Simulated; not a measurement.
# TbMo: a trial structure relaxed

Aim: relax a trial structure of TbMo and see where it ends.

Method: DFT PBE, scalar-relativistic, plane waves, PAW; 4f electrons in the core of a trivalent norm-conserving potential.

### Step 1. Starting point

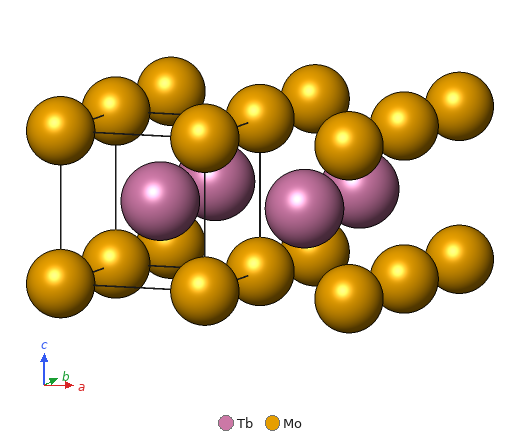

The starting structure, seen slightly off an axis (terbium pink, molybdenum amber). 2×2×1 cells are drawn. Atoms on the faces are drawn again on the opposite ones.

Coordinates:

```cif
data_structure
_symmetry_space_group_name_H-M 'P 1'
_symmetry_Int_Tables_number 1
_cell_length_a 3.6158
_cell_length_b 3.6158
_cell_length_c 3.6158
_cell_angle_alpha 90.000
_cell_angle_beta 90.000
_cell_angle_gamma 90.000
_cell_volume 47.27
loop_
_atom_site_label
_atom_site_type_symbol
_atom_site_fract_x
_atom_site_fract_y
_atom_site_fract_z
_atom_site_occupancy
Tb1 Tb 0.50000 0.50000 0.50000 1
Mo1 Mo 0.00000 0.00000 0.00000 1
```

Recipe of the guess: species swapped into a database cell of PrIn (Pm-3m, No. 221), with Tb on the Pr sites and Mo on the In sites. The dimensions are guesses.

### Step 2. The guess as it stands, on a coarse mesh

input.yaml reads:

```yaml
crystal:
  lattice:
    - [3.6157797, 0.0, 0.0]
    - [0.0, 3.6157797, 0.0]
    - [0.0, 0.0, 3.6157797]
  atoms:
    - { symbol: Tb, position: [0.5, 0.5, 0.5] }
    - { symbol: Mo, position: [0.0, 0.0, 0.0] }
basis:
  ecutwfc: 690
kpoints:
  mp_grid: { grid: [6, 6, 6] }
hamiltonian:
  xc: pbe
  pseudopotentials:
    kind: paw
    paw: { Tb: "pseudopotentials/pbe/nc/lanthanide_3plus/Tb.nc.paw" }
scf:
  occupations: { method: gaussian, width: 0.1 }
  lower_state_search: "off"
output:
  forces: true
  stress: true
  eigenvalues: true
```

On the command line:

```bash
$ dft run input.yaml --threads 1 --pin off --max-ram 2560MiB --backend cpu --events-out ev --progress --plain --runs-dir out
```

The log of the run (excerpt; [...] marks lines left out):

```text
Warning: RAYON_NUM_THREADS=1 ignored (pool sized by the plan → 1); use --threads N
Tb: read from a norm-conserving record beside PAW files; such a site has no one-centre terms, and under a hybrid no exact exchange with its core (scaled_semilocal), whatever hamiltonian.pseudopotentials.frozen_core_exchange says
[...]
Pseudopotentials: kind: paw
Pseudopotential: Tb, nc, valence charge 11, recommended cutoff 680.284656 eV (normal), <dir>
Pseudopotential: Mo, paw, valence charge 14, recommended cutoff 420 eV (normal), Mo.paw
Functional definition: PBE
[...]
Crystal: 2 atoms, lattice volume = 47.272 Å³
Basis set: ecut = 690 eV, 1935 PW (Γ), exchange–correlation on 64×64×64 points (8 copies of the dense FFT grid, shifted against one another)
Bands: 17, of which v1, the nominal top of the filled ones, is band 13 counted from 1 (12 counted from 0)
Symmetry: 48 space group operations
Space group: Pm-3m (ITA 221), of the structure as read, at distance tolerance 3.6e-5 Å
k-points: 20 of 216
[...]
SCF iter   1: F=—  HF=-6116.175201 eV  |F-HF|=—  |Δ(HF+E_count)|=         —  Δρ=8.80e-2  dr2=7.11e0  ethr=3.10e-3  ⟨swp⟩=6.0  Hψ=1636  notcnv=0
[...]
SCF iter   7: F=-6115.042563 eV  HF=-6115.042563 eV  |F-HF|=6.63e-10  |Δ(HF+E_count)|=   7.75e-7  Δρ=6.46e-6  dr2=1.45e-8  ethr=4.00e-10  ⟨swp⟩=7.5  Hψ=1758  notcnv=0
[...]
SCF converged after 7 iterations
Free energy (F): -6115.042563 eV
[...]
E sigma→0 (E₀):  -6115.029626 eV
Entropy (-TS):   -0.025875 eV (-12.938 meV/atom)
Fermi energy:    13.270545 eV
[...]
--- Forces (eV/Å), atoms counted from 1 ---
  atom   1  Tb    -0.00000000    -0.00000000     0.00000000
  atom   2  Mo    -0.00000000     0.00000000    -0.00000000
[...]
--- Stress (GPa, compression-positive) ---
       -7.662544       0.000000       0.000000
        0.000000      -7.662544       0.000000
        0.000000       0.000000      -7.662544
  P = ⅓ Tr σ = -7.6625 GPa (-76.625 kbar)
--- Band table (eV; the first three rows and the last of 20) ---
  k-point 0: bands = ["-47.0038", "-31.4175", "-21.0618", "-21.0618", "-21.0618", "-8.0525", "-8.0525", "-8.0525", "8.1582", "10.8440", "10.8440", "13.6746", "13.6746", "13.6746", "16.8621", "16.8621", "19.9068"]
[...]
```

Wall time 3.7 s (1 thread of Intel Xeon at 2.50GHz (Skylake/Cascade Lake), shared host); peak memory 0.33 GiB.

Read-out: pressure -7.7 GPa, largest force 0.00 eV/Å, gap on this mesh none (metal). A guess like this is first relaxed loosely on the coarse mesh.

### Step 3. A loose first relaxation

input.yaml: that of step 2 with these lines changed.

```diff
@@ -24 +24,6 @@
   eigenvalues: true
+relax:
+  adjacent_minimum: "off"
+  f_tol: 0.04
+  max_steps: 70
+  cell: { stress_tol: 0.4 }
```

On the command line:

```bash
$ dft run input.yaml --threads 1 --pin off --max-ram 2560MiB --backend cpu --events-out ev --progress --plain --runs-dir out
```

The log of the run:

```text
Warning: RAYON_NUM_THREADS=1 ignored (pool sized by the plan → 1); use --threads N
Tb: read from a norm-conserving record beside PAW files; such a site has no one-centre terms, and under a hybrid no exact exchange with its core (scaled_semilocal), whatever hamiltonian.pseudopotentials.frozen_core_exchange says
Engine: dft, x86_64-unknown-linux-gnu
[... 4 set-up lines as earlier in the session ...]
  parameter kappa = 0.804
  parameter beta = 0.06672455060314922
  exchange = pbe_x(kappa = kappa, mu = beta*pi^2/3)
  correlation = pbe_c(beta = beta)
Crystal: 2 atoms, lattice volume = 47.272 Å³
Basis set: ecut = 690 eV, 1935 PW (Γ), exchange–correlation on 64×64×64 points (8 copies of the dense FFT grid, shifted against one another)
Bands: 17, of which v1, the nominal top of the filled ones, is band 13 counted from 1 (12 counted from 0)
[... 2 set-up lines as earlier in the session ...]
k-points: 20 of 216
Non-local potential: Tb, projectors of the file, l = 0: 2, l = 1: 2, l = 2: 2, l = 3: 1
Non-local potential: Mo, projectors of the file, l = 0: 3, l = 1: 2, l = 2: 2, l = 3: 1
PAW form: soft (Blöchl's): semilocal exchange-correlation on the pseudo side does not see the compensation charge
PAW one-centre angular grid: Mo, 590 points (default); XC on 64 Gauss nodes
Initial density: superposition of atomic densities (chi_scale 0.1, normalization cell)
Initial wavefunctions: pseudopotential atomic-orbital guess
Functional: x = pbe(κ = 0.804, μ = 0.2195149727645171), c = pbe(β = 0.06672455060314922)
SCF iter   1: F=—  HF=-6116.175201 eV  |F-HF|=—  |Δ(HF+E_count)|=         —  Δρ=8.80e-2  dr2=7.11e0  ethr=3.10e-3  ⟨swp⟩=6.0  Hψ=1636  notcnv=0
preconditioner: auto → none  [metal: Δε(μ)=0.025 eV  Ē_g=3.611 eV  σ=0.100 eV  W_gap=0.14  n_scr=6 (ndim 8)  ℏωp=16.2 eV  f_vac=0.000  D(μ)=6.08/eV (n_scr^D=80)  sad-step TF]
SCF iter   2: F=—  HF=-6115.491531 eV  |F-HF|=—  |Δ(HF+E_count)|=   6.84e-1  Δρ=5.80e-2  dr2=3.00e0  ethr=3.10e-3  ⟨swp⟩=2.0  Hψ=574  notcnv=0  defer=6
SCF iter   3: F=—  HF=-6115.055799 eV  |F-HF|=—  |Δ(HF+E_count)|=   4.36e-1  Δρ=9.93e-3  dr2=1.04e-1  ethr=3.10e-3  ⟨swp⟩=2.5  Hψ=568  notcnv=0  defer=7
SCF iter   4: F=—  HF=-6115.042118 eV  |F-HF|=—  |Δ(HF+E_count)|=   1.37e-2  Δρ=1.43e-3  dr2=3.94e-4  ethr=4.16e-4  ⟨swp⟩=1.6  Hψ=520  notcnv=0  defer=2
SCF iter   5: F=—  HF=-6115.042567 eV  |F-HF|=—  |Δ(HF+E_count)|=   4.49e-4  Δρ=3.49e-4  dr2=6.91e-5  ethr=1.57e-6  ⟨swp⟩=2.1  Hψ=567  notcnv=0  defer=2
SCF iter   6: F=—  HF=-6115.042563 eV  |F-HF|=—  |Δ(HF+E_count)|=   4.10e-6  Δρ=5.53e-5  dr2=1.45e-6  ethr=2.76e-7  ⟨swp⟩=2.1  Hψ=437  notcnv=0  defer=2
SCF iter   7: F=-6115.042563 eV  HF=-6115.042563 eV  |F-HF|=6.63e-10  |Δ(HF+E_count)|=   7.75e-7  Δρ=6.46e-6  dr2=1.45e-8  ethr=4.00e-10  ⟨swp⟩=7.5  Hψ=1758  notcnv=0
SCF 1 converged in 7 iterations: F = -6115.042563 eV  dr2 = 1.45e-8
relax step   1: F+E_penalty+E_count = -6115.04256337 eV  Δ(F+E_penalty+E_count) = +0.000e0 eV  max|allowed force component| = 1.282e-29 eV/Å  Δτ_max = 0.0000 Å  P = -7.663 GPa  Ω = 47.272 Å³  (7 SCF iters, dr2 threshold 1.00e-7 eV, accepted)
Crystal: 2 atoms, lattice volume = 40.602 Å³
Basis set: ecut = 690 eV, 1743 PW (Γ), exchange–correlation on 64×64×64 points (8 copies of the dense FFT grid, shifted against one another)
Initial density: handed on by an earlier stage of this run
Initial wavefunctions: those handed on with the density
iter 1 solved again at ethr=5.75e-4 eV; its pass at ethr=3.10e-3 eV (dr2=1.44e-1 eV) is discarded
SCF iter   1: F=—  HF=-6115.149462 eV  |F-HF|=—  |Δ(HF+E_count)|=         —  Δρ=1.32e-2  dr2=1.45e-1  ethr=5.75e-4  ⟨swp⟩=1.0  Hψ=2499  notcnv=0
preconditioner: auto → none  [metal: Δε(μ)=0.028 eV  Ē_g=11.979 eV  σ=0.100 eV  W_gap=0.15  n_scr=6 (ndim 8)  ℏωp=22.6 eV  f_vac=0.000  D(μ)=5.19/eV (n_scr^D=80)]
SCF iter   2: F=—  HF=-6115.125092 eV  |F-HF|=—  |Δ(HF+E_count)|=   2.44e-2  Δρ=3.11e-3  dr2=3.21e-3  ethr=5.75e-4  ⟨swp⟩=2.0  Hψ=474  notcnv=0
SCF iter   3: F=—  HF=-6115.124741 eV  |F-HF|=—  |Δ(HF+E_count)|=   3.52e-4  Δρ=1.16e-3  dr2=4.23e-4  ethr=1.28e-5  ⟨swp⟩=2.5  Hψ=565  notcnv=0
SCF iter   4: F=—  HF=-6115.124758 eV  |F-HF|=—  |Δ(HF+E_count)|=   1.76e-5  Δρ=1.68e-4  dr2=5.05e-6  ethr=1.69e-6  ⟨swp⟩=2.0  Hψ=418  notcnv=0
SCF iter   5: F=—  HF=-6115.124762 eV  |F-HF|=—  |Δ(HF+E_count)|=   4.11e-6  Δρ=2.26e-5  dr2=7.72e-8  ethr=2.02e-8  ⟨swp⟩=2.1  Hψ=521  notcnv=0
SCF iter   6: F=-6115.124762 eV  HF=-6115.124762 eV  |F-HF|=1.11e-10  |Δ(HF+E_count)|=   6.48e-8  Δρ=2.22e-6  dr2=7.48e-10  ethr=3.09e-10  ⟨swp⟩=4.0  Hψ=1578  notcnv=0
SCF 2 converged in 6 iterations: F = -6115.124762 eV  dr2 = 7.48e-10
relax step   2: F+E_penalty+E_count = -6115.12476231 eV  Δ(F+E_penalty+E_count) = -8.220e-2 eV  max|allowed force component| = 1.611e-30 eV/Å  Δτ_max = 0.0000 Å  P = +4.997 GPa  Ω = 40.602 Å³  energy of the carried Pulay correction = +2.880e-4 eV  (6 SCF iters, dr2 threshold 2.00e-7 eV, accepted)
Crystal: 2 atoms, lattice volume = 42.996 Å³
Basis set: ecut = 690 eV, 1791 PW (Γ), exchange–correlation on 64×64×64 points (8 copies of the dense FFT grid, shifted against one another)
iter 1 solved again at ethr=8.12e-5 eV; its pass at ethr=3.10e-3 eV (dr2=2.03e-2 eV) is discarded
SCF iter   1: F=—  HF=-6115.160737 eV  |F-HF|=—  |Δ(HF+E_count)|=         —  Δρ=4.79e-3  dr2=2.03e-2  ethr=8.12e-5  ⟨swp⟩=1.2  Hψ=2476  notcnv=0
preconditioner: auto → none  [metal: Δε(μ)=0.004 eV  Ē_g=11.722 eV  σ=0.100 eV  W_gap=0.03  n_scr=6 (ndim 8)  ℏωp=21.9 eV  f_vac=0.000  D(μ)=5.42/eV (n_scr^D=80)]
SCF iter   2: F=—  HF=-6115.157483 eV  |F-HF|=—  |Δ(HF+E_count)|=   3.25e-3  Δρ=1.25e-3  dr2=6.32e-4  ethr=8.12e-5  ⟨swp⟩=1.9  Hψ=380  notcnv=0
SCF iter   3: F=—  HF=-6115.157411 eV  |F-HF|=—  |Δ(HF+E_count)|=   7.11e-5  Δρ=4.10e-4  dr2=6.49e-5  ethr=2.53e-6  ⟨swp⟩=2.4  Hψ=560  notcnv=0
SCF iter   4: F=—  HF=-6115.157414 eV  |F-HF|=—  |Δ(HF+E_count)|=   3.02e-6  Δρ=6.35e-5  dr2=7.19e-7  ethr=2.60e-7  ⟨swp⟩=1.9  Hψ=389  notcnv=0
iter 5 did not close the SCF: its close was put off for the readings that it lacked (scf_convergence_deferred on its scf_iter line)
SCF iter   5: F=-6115.157415 eV  HF=-6115.157415 eV  |F-HF|=5.67e-9  |Δ(HF+E_count)|=   5.62e-7  Δρ=7.09e-6  dr2=7.67e-9  ethr=2.87e-9  ⟨swp⟩=2.3  Hψ=574  notcnv=0
SCF iter   6: F=-6115.157415 eV  HF=-6115.157415 eV  |F-HF|=6.00e-11  |Δ(HF+E_count)|=   6.93e-9  Δρ=1.02e-6  dr2=1.24e-10  ethr=3.07e-11  ⟨swp⟩=2.8  Hψ=1306  notcnv=0
SCF 3 converged in 6 iterations: F = -6115.157415 eV  dr2 = 1.24e-10
relax step   3: F+E_penalty+E_count = -6115.15741503 eV  Δ(F+E_penalty+E_count) = -3.265e-2 eV  max|allowed force component| = 5.259e-30 eV/Å  Δτ_max = 0.0000 Å  P = -0.431 GPa  Ω = 42.996 Å³  energy of the carried Pulay correction = +1.797e-4 eV  (6 SCF iters, dr2 threshold 2.00e-7 eV, accepted)
Crystal: 2 atoms, lattice volume = 42.796 Å³
iter 1 solved again at ethr=5.92e-7 eV; its pass at ethr=3.10e-3 eV (dr2=1.48e-4 eV) is discarded
SCF iter   1: F=—  HF=-6115.157729 eV  |F-HF|=—  |Δ(HF+E_count)|=         —  Δρ=4.05e-4  dr2=1.47e-4  ethr=5.92e-7  ⟨swp⟩=2.0  Hψ=2117  notcnv=0
preconditioner: auto → none  [metal: Δε(μ)=0.011 eV  Ē_g=11.792 eV  σ=0.100 eV  W_gap=0.06  n_scr=6 (ndim 8)  ℏωp=22.0 eV  f_vac=0.000  D(μ)=5.34/eV (n_scr^D=80)]
SCF iter   2: F=—  HF=-6115.157705 eV  |F-HF|=—  |Δ(HF+E_count)|=   2.34e-5  Δρ=9.86e-5  dr2=3.61e-6  ethr=5.88e-7  ⟨swp⟩=1.9  Hψ=382  notcnv=0
SCF iter   3: F=—  HF=-6115.157705 eV  |F-HF|=—  |Δ(HF+E_count)|=   2.74e-7  Δρ=3.56e-5  dr2=4.10e-7  ethr=1.44e-8  ⟨swp⟩=2.8  Hψ=582  notcnv=0
iter 4 did not close the SCF: its close was put off for the readings that it lacked (scf_convergence_deferred on its scf_iter line)
SCF iter   4: F=-6115.157705 eV  HF=-6115.157705 eV  |F-HF|=1.66e-9  |Δ(HF+E_count)|=   3.13e-8  Δρ=5.26e-6  dr2=6.45e-9  ethr=1.64e-9  ⟨swp⟩=2.2  Hψ=517  notcnv=0
iter 5 did not close the SCF: its close was put off for the readings that it lacked (scf_convergence_deferred on its scf_iter line)
SCF iter   5: F=-6115.157705 eV  HF=-6115.157705 eV  |F-HF|=5.91e-11  |Δ(HF+E_count)|=   3.44e-9  Δρ=8.22e-7  dr2=1.35e-10  ethr=2.58e-11  ⟨swp⟩=2.5  Hψ=481  notcnv=0
SCF iter   6: F=-6115.157705 eV  HF=-6115.157705 eV  |F-HF|=2.73e-12  |Δ(HF+E_count)|=  9.09e-11  Δρ=5.45e-8  dr2=4.34e-13  ethr=1.00e-12  ⟨swp⟩=1.9  Hψ=1045  notcnv=0
SCF 4 converged in 6 iterations: F = -6115.157705 eV  dr2 = 4.34e-13
relax step   4: F+E_penalty+E_count = -6115.15770498 eV  Δ(F+E_penalty+E_count) = -2.900e-4 eV  max|allowed force component| = 7.100e-30 eV/Å  Δτ_max = 0.0000 Å  P = -0.017 GPa  Ω = 42.796 Å³  energy of the carried Pulay correction = +1.886e-4 eV  (6 SCF iters, dr2 threshold 2.00e-7 eV, accepted)
Basis set: ecut = 690 eV, 1791 PW (Γ), exchange–correlation on 60×60×60 points (8 copies of the dense FFT grid, shifted against one another)
Initial wavefunctions: pseudopotential atomic-orbital guess (no wavefunctions were taken with the density)
iter 1 solved again at ethr=6.05e-9 eV; its pass at ethr=3.10e-3 eV (dr2=1.51e-6 eV) is discarded
SCF iter   1: F=—  HF=-6115.157636 eV  |F-HF|=—  |Δ(HF+E_count)|=         —  Δρ=2.24e-5  dr2=1.29e-8  ethr=6.05e-9  ⟨swp⟩=4.5  Hψ=2962  notcnv=0
preconditioner: auto → none  [metal: Δε(μ)=0.011 eV  Ē_g=11.790 eV  σ=0.100 eV  W_gap=0.06  n_scr=6 (ndim 8)  ℏωp=22.0 eV  f_vac=0.000  D(μ)=5.35/eV (n_scr^D=80)]
SCF iter   2: F=—  HF=-6115.157635 eV  |F-HF|=—  |Δ(HF+E_count)|=   3.45e-7  Δρ=1.12e-5  dr2=3.06e-9  ethr=5.14e-11  ⟨swp⟩=2.6  Hψ=575  notcnv=0
iter 3 did not close the SCF: its close was put off for the readings that it lacked (scf_convergence_deferred on its scf_iter line)
SCF iter   3: F=-6115.157635 eV  HF=-6115.157635 eV  |F-HF|=1.61e-10  |Δ(HF+E_count)|=   1.46e-8  Δρ=6.38e-7  dr2=2.15e-10  ethr=1.23e-11  ⟨swp⟩=2.1  Hψ=534  notcnv=0
iter 4 did not close the SCF: its close was put off for the readings that it lacked (scf_convergence_deferred on its scf_iter line)
SCF iter   4: F=-6115.157635 eV  HF=-6115.157635 eV  |F-HF|=9.09e-13  |Δ(HF+E_count)|=  1.00e-11  Δρ=1.28e-7  dr2=1.58e-12  ethr=1.00e-12  ⟨swp⟩=2.0  Hψ=394  notcnv=0
iter 5 did not close the SCF: its close was put off for the readings that it lacked (scf_convergence_deferred on its scf_iter line)
SCF iter   5: F=-6115.157635 eV  HF=-6115.157635 eV  |F-HF|=0.00e0  |Δ(HF+E_count)|=  2.73e-12  Δρ=1.48e-8  dr2=4.11e-14  ethr=1.00e-12  ⟨swp⟩=1.0  Hψ=340  notcnv=0
iter 6 did not close the SCF: its close was put off for the readings that it lacked (scf_convergence_deferred on its scf_iter line)
SCF iter   6: F=-6115.157635 eV  HF=-6115.157635 eV  |F-HF|=2.73e-12  |Δ(HF+E_count)|=  2.73e-12  Δρ=3.50e-9  dr2=4.20e-15  ethr=1.00e-12  ⟨swp⟩=1.0  Hψ=340  notcnv=0
SCF iter   7: F=-6115.157635 eV  HF=-6115.157635 eV  |F-HF|=9.09e-13  |Δ(HF+E_count)|=  1.82e-12  Δρ=3.96e-10  dr2=5.66e-17  ethr=1.00e-12  ⟨swp⟩=2.4  Hψ=973  notcnv=0
SCF 5 converged in 7 iterations: F = -6115.157635 eV  dr2 = 5.66e-17
relax step   5: F+E_penalty+E_count = -6115.15763519 eV  Δ(F+E_penalty+E_count) = +6.979e-5 eV  max|allowed force component| = 5.785e-30 eV/Å  Δτ_max = 0.0000 Å  P = -0.023 GPa  Ω = 42.796 Å³  stress off target by 2.33e-2 GPa  SCF on the basis re-selected at this cell (its energy is not comparable with the rows above)  (7 SCF iters)
basis re-selected at this cell: Δ(F+E_penalty+E_count) = +6.979e-5 eV, ΔP = -0.006 GPa vs the last step (what re-selecting the basis moved, of the pressure what is left beyond the Pulay correction that the steps carried, after the strain that the cell walked since its last selection, with what the two solves' SCF thresholds leave and, on support functions, any second-order correction that the steps lacked; it is no measure of the basis error at this ecutwfc). The dense FFT grid was sized anew with the basis: this SCF ran on 30×30×30 points, the steps before it on 32×32×32, so part of this shift can come from that change (see relax.cell in the input reference). This SCF's stress stands 2.33e-2 GPa from its target on what of the cell is left free (relax.cell.stress_tol is 4.00e-1 GPa) and its largest allowed force component is 5.78e-30 eV/Å (relax.f_tol is 4.00e-2 eV/Å): within both
SCF converged after 7 iterations
Free energy (F): -6115.157635 eV
Harris-Foulkes:  -6115.157635 eV  (|F-HF|=9.09e-13)
Internal energy: -6115.130895 eV  (E = F + TS)
E sigma→0 (E₀):  -6115.144265 eV
Entropy (-TS):   -0.026740 eV (-13.370 meV/atom)
Fermi energy:    14.919890 eV
--- Per-component energies (eV) ---
  E_band       = -181.978532
  E_kinetic    = 725.392689
  E_local      = -1445.370762  (includes V_loc(G=0)·N_el)
  E_nonlocal   = 177.584019
  E_hartree    = 465.908356
  E_xc         = -476.882193
  E_vxc        = -426.419788  (∫ρ·V_xc dr)
  E_paw        = -3202.021285  (= ΣΔE_a)
  E_vpaw       = -144.981398  (= ΣTr[D̂ρ^β])
  E_aug_tail   = -0.000003  (compensation charges beyond the density's cutoff)
  E_ewald      = -2359.741715
  E_smearing   = -0.026740  (= −TS)
  E_closure    = 0.000000  (closes the sum)
  Σ components = -6115.157635   (vs F -6115.157635, Δ=0.00e0)
--- Forces (eV/Å), atoms counted from 1 ---
  atom   1  Tb     0.00000000    -0.00000000    -0.00000000
  atom   2  Mo     0.00000000    -0.00000000     0.00000000
  max |Σ_I F_I| component: 1.39e-29 eV/Å
--- Stress (GPa, compression-positive) ---
       -0.023262      -0.000000      -0.000000
       -0.000000      -0.023262      -0.000000
       -0.000000      -0.000000      -0.023262
  P = ⅓ Tr σ = -0.0233 GPa (-0.233 kbar)
--- Band table (eV; the first three rows and the last of 20) ---
  k-point 0: bands = ["-45.2519", "-29.4865", "-19.3254", "-19.3254", "-19.3254", "-6.1200", "-6.1200", "-6.1200", "9.6439", "12.0640", "12.0640", "15.3287", "15.3287", "15.3287", "18.8088", "18.8088", "22.2272"]
  k-point 1: bands = ["-45.2506", "-29.4806", "-19.3437", "-19.3225", "-19.3225", "-6.2678", "-6.1164", "-6.1164", "10.1905", "12.3207", "12.4817", "15.2742", "15.2742", "15.4776", "18.1089", "18.9968", "20.2866"]
  k-point 2: bands = ["-45.2479", "-29.4688", "-19.3801", "-19.3169", "-19.3169", "-6.5495", "-6.1093", "-6.1093", "11.5763", "13.0222", "13.2589", "15.2279", "15.2279", "15.8218", "16.6606", "18.5393", "18.5393"]
  k-point 19: bands = ["-45.2365", "-29.4013", "-19.3932", "-19.3932", "-19.3932", "-6.5575", "-6.5575", "-6.5575", "14.2863", "14.2863", "14.2863", "14.6437", "14.6437", "14.6437", "17.0823", "17.0823", "21.4937"]
--- Relaxed structure (4 steps of the walk, 4 accepted, 1 SCFs on fresh bases) ---
  F+E_penalty+E_count = -6115.15763519 eV   max|allowed force component| = 5.785e-30 eV/Å   (the final SCF, on the basis selected at the relaxed cell)
  cell:  # Å, volume = 42.7960 Å³
    - [3.497847966690792, -3.145685575832485e-33, 2.182720603638867e-33]
    - [-3.659266894335748e-33, 3.497847966690792, 1.925929944387236e-34]
    - [1.6691392851356043e-33, 6.419766481290786e-35, 3.497847966690792]
  atoms:
    - { symbol: Tb, position: [0.49999999999999994, 0.49999999999999994, 0.49999999999999994] }
    - { symbol: Mo, position: [-2.308131888034839e-34, 1.2761306111728506e-35, 8.877430338597474e-36] }
```

Run time: 15 s. Hardware: 1 thread of Intel Xeon at 2.50GHz (Skylake/Cascade Lake), shared host; peak memory 0.36 GiB.

The steps of the relaxation:

| step | E - E(step 1) (eV/cell) | largest force component (eV/Å) | pressure (GPa) | volume (Å³) |
| --- | --- | --- | --- | --- |
| 1 | 0.0000 | 0.0000 | -7.66 | 47.27 |
| 2 | -0.0822 | 0.0000 | 5.00 | 40.60 |
| 3 | -0.1149 | 0.0000 | -0.43 | 43.00 |
| 4 | -0.1151 | 0.0000 | -0.02 | 42.80 |
| 5 | -0.1151 | 0.0000 | -0.02 | 42.80 |

Step 1 is the start. Step 5 repeats the geometry before it on a plane-wave basis chosen anew for that cell, so its energy need not be comparable with the rows above.

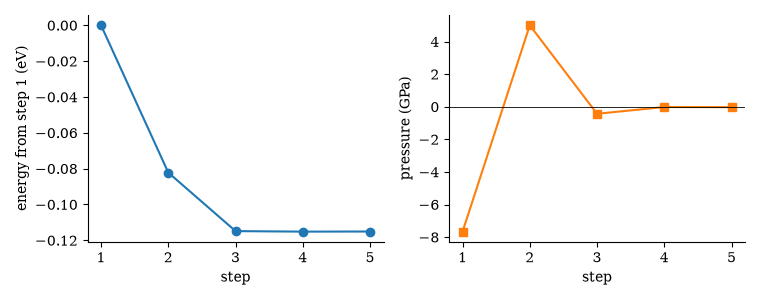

Energy and pressure along the relaxation.

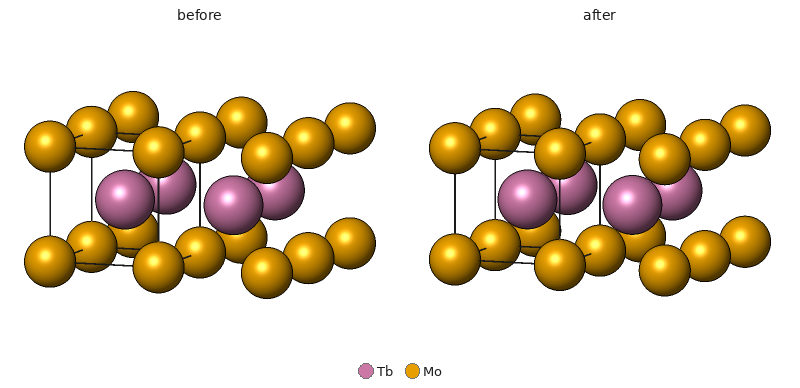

Before and after, at one scale.

|  | before | after | change |
| --- | --- | --- | --- |
| a (Å) | 3.616 | 3.498 | -3.3 % |
| b (Å) | 3.616 | 3.498 | -3.3 % |
| c (Å) | 3.616 | 3.498 | -3.3 % |
| volume (Å³/atom) | 23.64 | 21.40 | -9.5 % |
| shortest distance (Å) | 3.131 | 3.029 | -3.3 % |
| space group (0.01 Å) | Pm-3m | Pm-3m | same |

The run keeps the 48 symmetry operations of the start, so it could not have lowered the symmetry.

[end of part 1 of 2]
